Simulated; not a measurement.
**Geometry relaxation, with input and output: Co₂Si (part 1 of 3)**

Co₂Si (12 atoms in the cell), computed with DFT PBE, scalar-relativistic, plane waves, PAW, spin-polarised.

The structure derives from an entry of the Crystallography Open Database. Figures and captions count atoms from 1; the log counts them from 0 in places.

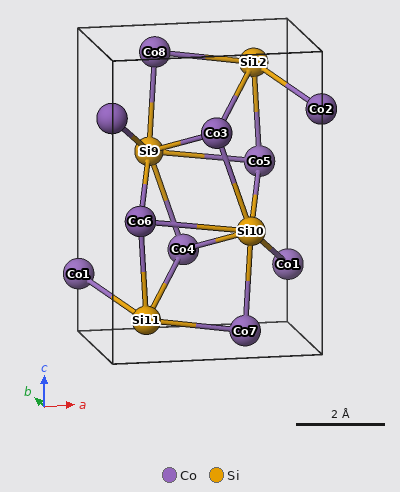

Fig. 1: The input geometry (ball-and-stick view of the cell of the calculation, seen slightly off an axis; atoms are numbered from 1 in the order of the input).

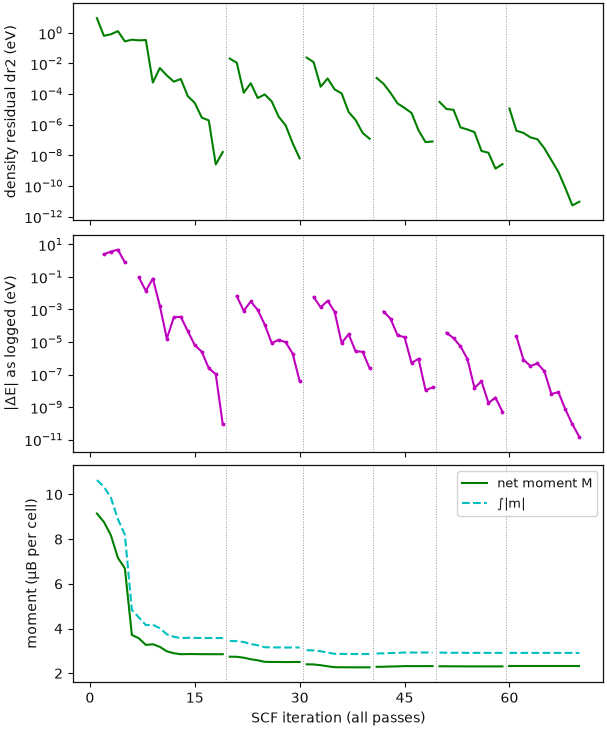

Fig. 2: Convergence of the self-consistent field: density residual dr2, size of the energy change and magnetic moment against the SCF iteration. The dotted lines part the SCF passes of the relaxation: geometry steps, rejected trials and re-solves on a re-selected basis. The 6 passes take 9 to 19 iterations each, 70 in all. The net moment goes from 9.2 to 2.3 μB per cell.

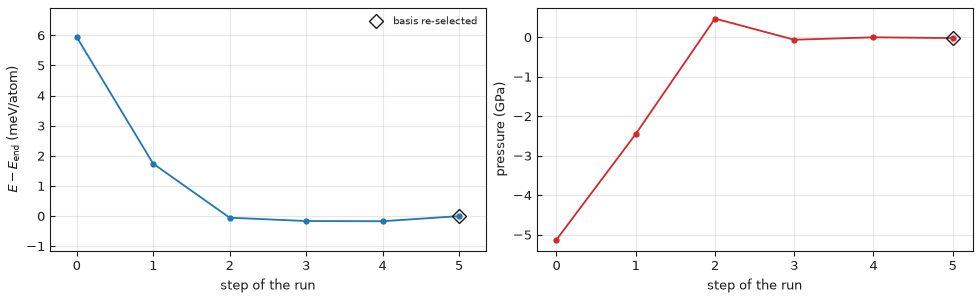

Fig. 3: Progress of the relaxation, step by step (the first geometry is step 0 here and step 1 in the log).

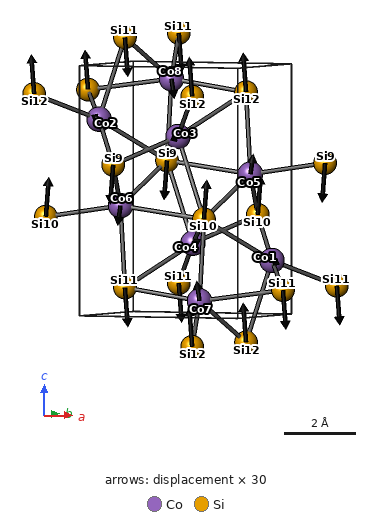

Fig. 4: The starting structure with the displacements (without the part carried along by the change of the cell) as black arrows, magnified 30 times (ball-and-stick view of the cell of the calculation, with bonded neighbours outside it, seen at an oblique angle). The largest moves relative to the cell, 0.038 Å, are those of Si9, Si10, Si11 and Si12. By element the largest moves are Si 0.038 Å, Co 0.020 Å. The drawn cell changes as follows: a 4.918 → 4.882 Å (−0.7 %), b 3.738 → 3.711 Å (−0.7 %), c 7.109 → 7.041 Å (−1.0 %); the volume changes by −2.4 %. Among the contacts that change: Co1–Si12 2.474 → 2.415 Å, Co5–Si9 2.347 → 2.316 Å, Co5–Si10 2.319 → 2.291 Å, Co1–Si11 2.338 → 2.329 Å. Among the angles that change: Si12–Co8–Si12 163.8° → 166.5°. The space group stays Pnma (No. 62). After 4 geometry steps the energy has fallen by 6.1 meV per atom. The largest force component goes from 0.23 to 0.0016 eV/Å. Pressure: −5.12 GPa at the start and −0.02 GPa at the end. A last SCF at the same geometry on a re-selected plane-wave basis shifts the energy by +0.2 meV per atom. (Atoms are counted from 1 in the order of the input.)

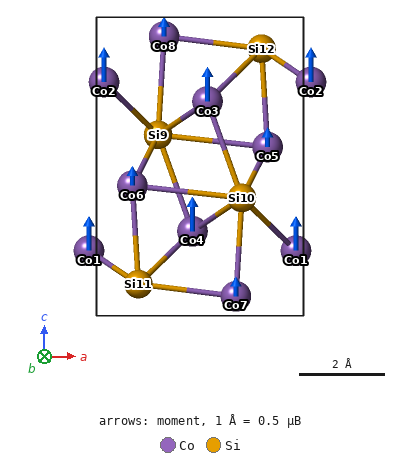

Fig. 5: Magnetic moments of the sites as blue arrows (ball-and-stick view of the cell of the calculation, along the b axis; atoms are numbered from 1 in the order of the input); small moments hardly show. The run is collinear, so the axis drawn is arbitrary. Site moments: Co1, Co2, Co3, Co4 (0.41 μB); Co5, Co6, Co7, Co8 (0.24 μB). They are counted near the atoms and needn't add up to the moment of the cell.

The input and output of the run follow.

### The input
```yaml
crystal:
  lattice:
    - [4.918, 0.0, 0.0]
    - [0.0, 3.738, 0.0]
    - [0.0, 0.0, 7.109]
  atoms:
    - { symbol: Co, position: [0.962, 0.75, 0.218], spin: 1.5 }
    - { symbol: Co, position: [0.038, 0.25, 0.782], spin: 1.5 }
    - { symbol: Co, position: [0.538, 0.25, 0.718], spin: 1.5 }
    - { symbol: Co, position: [0.462, 0.75, 0.282], spin: 1.5 }
    - { symbol: Co, position: [0.826, 0.75, 0.562], spin: 1.5 }
    - { symbol: Co, position: [0.174, 0.25, 0.438], spin: 1.5 }
    - { symbol: Co, position: [0.674, 0.25, 0.062], spin: 1.5 }
    - { symbol: Co, position: [0.326, 0.75, 0.938], spin: 1.5 }
    - { symbol: Si, position: [0.298, 0.75, 0.611] }
    - { symbol: Si, position: [0.702, 0.25, 0.389] }
    - { symbol: Si, position: [0.202, 0.25, 0.111] }
    - { symbol: Si, position: [0.798, 0.75, 0.889] }
basis:
  ecutwfc: 420
  ecutrho_ratio: 4
kpoints:
  mp_grid: { grid: [8, 10, 6] }
hamiltonian:
  xc: pbe
scf:
  occupations: { method: gaussian, width: 0.05 }
output:
  forces: true
  stress: true
  eigenvalues: true
  populations: true
magnetization:
  spin_polarized: true
relax:
  f_tol: 0.01
  max_steps: 60
  cell: { stress_tol: 0.04 }
```

Command:
```bash
dft run input.yaml --threads 8 --pin off --max-ram 22528MiB --backend cpu --events-out ev --progress --plain --runs-dir out
```

### Log
```
Engine: dft, x86_64-unknown-linux-gnu
Pseudopotentials: kind: paw
Pseudopotential: Co, paw, valence charge 17, recommended cutoff 420 eV (normal), Co.paw
Pseudopotential: Si, paw, valence charge 4, recommended cutoff 420 eV (normal), Si.paw
Functional definition: PBE
  parameter kappa = 0.804
  parameter beta = 0.06672455060314922
  exchange = pbe_x(kappa = kappa, mu = beta*pi^2/3)
  correlation = pbe_c(beta = beta)
Crystal: 12 atoms, lattice volume = 130.688 Å³
Basis set: ecut = 420 eV, 2559 PW (Γ), exchange–correlation on 72×50×96 points (8 copies of the dense FFT grid, shifted against one another)
Bands: 99, of which v1, the nominal top of the filled ones, is band 76 counted from 1 (75 counted from 0)
Symmetry: 8 space group operations
Space group: Pnma (ITA 62), of the structure as read, at distance tolerance 5.1e-5 Å
Magnetic group: BNS 62.441 (UNI 539), of the structure as read, at distance tolerance 5.1e-5 Å
k-points: 120 of 480
Non-local potential: Co, projectors of the file, l = 0: 3, l = 1: 2, l = 2: 3, l = 3: 1
Non-local potential: Si, projectors of the file, l = 0: 2, l = 1: 2, l = 2: 2
PAW form: soft (Blöchl's): semilocal exchange-correlation on the pseudo side does not see the compensation charge
PAW one-centre angular grid: Co, 590 points (default); XC on 64 Gauss nodes
PAW one-centre angular grid: Si, 110 points (default); XC on 64 Gauss nodes
Initial density: superposition of atomic densities (chi_scale 0.1, normalization cell)
Starting moments: Σ|m| = 12 μB on 8 of 12 sites
Initial wavefunctions: pseudopotential atomic-orbital guess
Functional: x = pbe(κ = 0.804, μ = 0.2195149727645171), c = pbe(β = 0.06672455060314922)
SCF iter   1: F=—  HF=-43549.626938 eV  |F-HF|=—  |Δ(HF+E_count)|=         —  Δρ=6.16e-2 (↑6.16e-2 ↓5.14e-2)  dr2=9.01e0  dr2_m=3.22e-1  M=9.150 μB ∫|m|=10.645 μB  β_m=0.30  ethr=3.10e-3  ⟨swp⟩=6.0  Hψ=86010  notcnv=0  defer=21
Mixer restart at iter 1: flushing history
preconditioner: auto → Kerker (q_TF=auto, 2.798 Å⁻¹)  [metal: Δε(μ)=0.002 eV  Ē_g=7.421 eV  σ=0.050 eV  W_gap=0.02  n_scr=52 (ndim 8)  ℏωp=30.5 eV  f_vac=0.000  D(μ)=11.56/eV (n_scr^D=134)]
spin=Collinear: Kerker preconditioning applied to the charge; magnetization (m = ρ↑ − ρ↓) channel mixes plain (no charge-response kernel on spin).
SCF iter   2: F=—  HF=-43547.168069 eV  |F-HF|=—  |Δ(HF+E_count)|=    2.46e0  Δρ=2.15e-2 (↑1.75e-2 ↓2.15e-2)  dr2=6.33e-1  dr2_m=2.57e-1  M=8.772 μB ∫|m|=10.346 μB  β_m=0.32  ethr=3.10e-3  ⟨swp⟩=2.0  Hψ=36312  notcnv=0  defer=3196
SCF iter   3: F=—  HF=-43550.788844 eV  |F-HF|=—  |Δ(HF+E_count)|=    3.62e0  Δρ=2.74e-2 (↑1.36e-2 ↓2.74e-2)  dr2=8.02e-1  dr2_m=3.53e-1  M=8.176 μB ∫|m|=9.855 μB  β_m=0.55  ethr=4.17e-4  ⟨swp⟩=2.0  Hψ=26009  notcnv=0  defer=3196
SCF iter   4: F=—  HF=-43555.532144 eV  |F-HF|=—  |Δ(HF+E_count)|=    4.74e0  Δρ=3.34e-2 (↑9.12e-3 ↓3.34e-2)  dr2=1.28e0  dr2_m=4.19e-1  M=7.167 μB ∫|m|=8.899 μB  β_m=0.27  ethr=4.17e-4  ⟨swp⟩=2.1  Hψ=35466  notcnv=0  defer=3196
SCF iter   5: F=—  HF=-43556.312173 eV  |F-HF|=—  |Δ(HF+E_count)|=   7.80e-1  Δρ=1.98e-2 (↑1.98e-2 ↓9.86e-3)  dr2=2.76e-1  dr2_m=1.82e-1  M=6.691 μB ∫|m|=8.200 μB  β_m=0.45  ethr=4.17e-4  ⟨swp⟩=2.3  Hψ=37330  notcnv=0  defer=3326
SCF iter   6: F=—  HF=-43557.912944 eV  |F-HF|=—  |Δ(HF+E_count)|=         —  Δρ=3.94e-2 (↑3.94e-2 ↓1.99e-2)  dr2=3.54e-1  dr2_m=1.02e0  M=3.716 μB ∫|m|=4.836 μB  β_m=1.00  ethr=1.82e-4  ⟨swp⟩=3.0  Hψ=45642  notcnv=0  defer=3326
Mixer restart at iter 6: flushing history
SCF iter   7: F=—  HF=-43557.820367 eV  |F-HF|=—  |Δ(HF+E_count)|=   9.26e-2  Δρ=1.58e-2 (↑8.12e-3 ↓1.58e-2)  dr2=3.20e-1  dr2_m=2.52e-2  M=3.564 μB ∫|m|=4.499 μB  β_m=0.64  ethr=3.29e-5  ⟨swp⟩=2.8  Hψ=49688  notcnv=0  defer=3452
SCF iter   8: F=—  HF=-43557.806386 eV  |F-HF|=—  |Δ(HF+E_count)|=   1.40e-2  Δρ=1.76e-2 (↑1.76e-2 ↓5.30e-3)  dr2=3.37e-1  dr2_m=6.43e-2  M=3.267 μB ∫|m|=4.153 μB  β_m=0.51  ethr=3.29e-5  ⟨swp⟩=3.0  Hψ=46353  notcnv=0  defer=3452
SCF iter   9: F=—  HF=-43557.726736 eV  |F-HF|=—  |Δ(HF+E_count)|=   7.97e-2  Δρ=5.15e-3 (↑4.93e-3 ↓5.15e-3)  dr2=5.62e-4  dr2_m=3.01e-2  M=3.296 μB ∫|m|=4.168 μB  β_m=0.22  ethr=3.29e-5  ⟨swp⟩=2.0  Hψ=47203  notcnv=0  defer=3455
SCF iter  10: F=—  HF=-43557.728444 eV  |F-HF|=—  |Δ(HF+E_count)|=   1.71e-3  Δρ=4.79e-3 (↑2.61e-3 ↓4.79e-3)  dr2=4.99e-3  dr2_m=1.54e-2  M=3.181 μB ∫|m|=4.015 μB  β_m=0.30  ethr=3.70e-7  ⟨swp⟩=2.0  Hψ=42640  notcnv=0  defer=3455
SCF iter  11: F=—  HF=-43557.728460 eV  |F-HF|=—  |Δ(HF+E_count)|=   1.59e-5  Δρ=1.82e-3 (↑9.43e-4 ↓1.82e-3)  dr2=1.63e-3  dr2_m=2.12e-3  M=2.981 μB ∫|m|=3.743 μB  β_m=0.49  ethr=3.70e-7  ⟨swp⟩=2.1  Hψ=44180  notcnv=0  defer=3455
SCF iter  12: F=—  HF=-43557.728129 eV  |F-HF|=—  |Δ(HF+E_count)|=   3.31e-4  Δρ=9.60e-4 (↑9.60e-4 ↓6.60e-4)  dr2=6.45e-4  dr2_m=4.59e-4  M=2.895 μB ∫|m|=3.632 μB  β_m=0.74  ethr=3.70e-7  ⟨swp⟩=2.0  Hψ=41618  notcnv=0  defer=3455
SCF iter  13: F=—  HF=-43557.728485 eV  |F-HF|=—  |Δ(HF+E_count)|=   3.56e-4  Δρ=6.72e-4 (↑4.98e-4 ↓6.72e-4)  dr2=9.64e-4  dr2_m=4.40e-5  M=2.850 μB ∫|m|=3.573 μB  β_m=0.87  ethr=3.70e-7  ⟨swp⟩=2.0  Hψ=31989  notcnv=0  defer=3455
SCF iter  14: F=—  HF=-43557.728439 eV  |F-HF|=—  |Δ(HF+E_count)|=   4.62e-5  Δρ=2.14e-4 (↑2.14e-4 ↓9.82e-5)  dr2=7.30e-5  dr2_m=6.84e-6  M=2.858 μB ∫|m|=3.584 μB  β_m=0.94  ethr=3.70e-7  ⟨swp⟩=2.2  Hψ=35838  notcnv=0  defer=3455
SCF iter  15: F=—  HF=-43557.728445 eV  |F-HF|=—  |Δ(HF+E_count)|=   6.43e-6  Δρ=9.87e-5 (↑9.87e-5 ↓8.40e-5)  dr2=2.62e-5  dr2_m=1.46e-6  M=2.856 μB ∫|m|=3.582 μB  β_m=0.97  ethr=4.80e-8  ⟨swp⟩=1.0  Hψ=23761  notcnv=0  defer=3455
SCF iter  16: F=—  HF=-43557.728443 eV  |F-HF|=—  |Δ(HF+E_count)|=   2.52e-6  Δρ=4.59e-5 (↑1.19e-5 ↓4.59e-5)  dr2=2.87e-6  dr2_m=4.38e-7  M=2.853 μB ∫|m|=3.578 μB  β_m=0.98  ethr=1.73e-8  ⟨swp⟩=2.0  Hψ=29328  notcnv=0  defer=3455
SCF iter  17: F=—  HF=-43557.728443 eV  |F-HF|=—  |Δ(HF+E_count)|=   2.43e-7  Δρ=2.88e-5 (↑1.62e-5 ↓2.88e-5)  dr2=1.90e-6  dr2_m=5.74e-8  M=2.852 μB ∫|m|=3.576 μB  β_m=0.99  ethr=1.89e-9  ⟨swp⟩=1.0  Hψ=23760  notcnv=0  defer=3455
SCF iter  18: F=—  HF=-43557.728443 eV  |F-HF|=—  |Δ(HF+E_count)|=   1.05e-7  Δρ=9.41e-7 (↑9.41e-7 ↓8.05e-7)  dr2=2.53e-9  dr2_m=1.63e-10  M=2.851 μB ∫|m|=3.575 μB  β_m=0.95  ethr=1.25e-9  ⟨swp⟩=2.0  Hψ=27876  notcnv=0  defer=3455
SCF iter  19: F=-43557.728443 eV  HF=-43557.728443 eV  |F-HF|=1.50e-8  |Δ(HF+E_count)|=  8.73e-11  Δρ=2.18e-6 (↑1.75e-6 ↓2.18e-6)  dr2=1.63e-8  dr2_m=7.61e-11  M=2.851 μB ∫|m|=3.575 μB  ethr=1.66e-12  ⟨swp⟩=7.0  Hψ=100254  notcnv=0
SCF 1 converged in 19 iterations: F = -43557.728443 eV  dr2 = 1.63e-8
  greatest PAW one-centre occupation: 1.001 electrons in one spin orbital (limit 2), on the Co atom at site 3 (counted from 0), in its partial waves of l = 1
relax step   1: F+E_penalty+E_count = -43557.72844303 eV  Δ(F+E_penalty+E_count) = +0.000e0 eV  max|allowed force component| = 2.347e-1 eV/Å  Δτ_max = 0.0000 Å  P = -5.123 GPa  Ω = 130.688 Å³  (19 SCF iters, dr2 threshold 1.00e-7 eV, accepted)
Crystal: 12 atoms, lattice volume = 128.993 Å³
Basis set: ecut = 420 eV, 2519 PW (Γ), exchange–correlation on 72×50×96 points (8 copies of the dense FFT grid, shifted against one another)
Initial density: handed on by an earlier stage of this run
Starting moments: Σ|m| = 12 μB on 8 of 12 sites; this step starts from the density that it was given
Initial wavefunctions: those handed on with the density
iter 1 solved again at ethr=1.34e-5 eV; its pass at ethr=3.10e-3 eV (dr2=2.03e-2 eV) is discarded
```

The PBE cell relaxation behind this (12 atoms in its input) took 72 s (wall time) on 8 threads of AMD EPYC 9R45 (Zen 5), with a peak memory of 2.6 GiB. The host was shared, and the program was a development build.
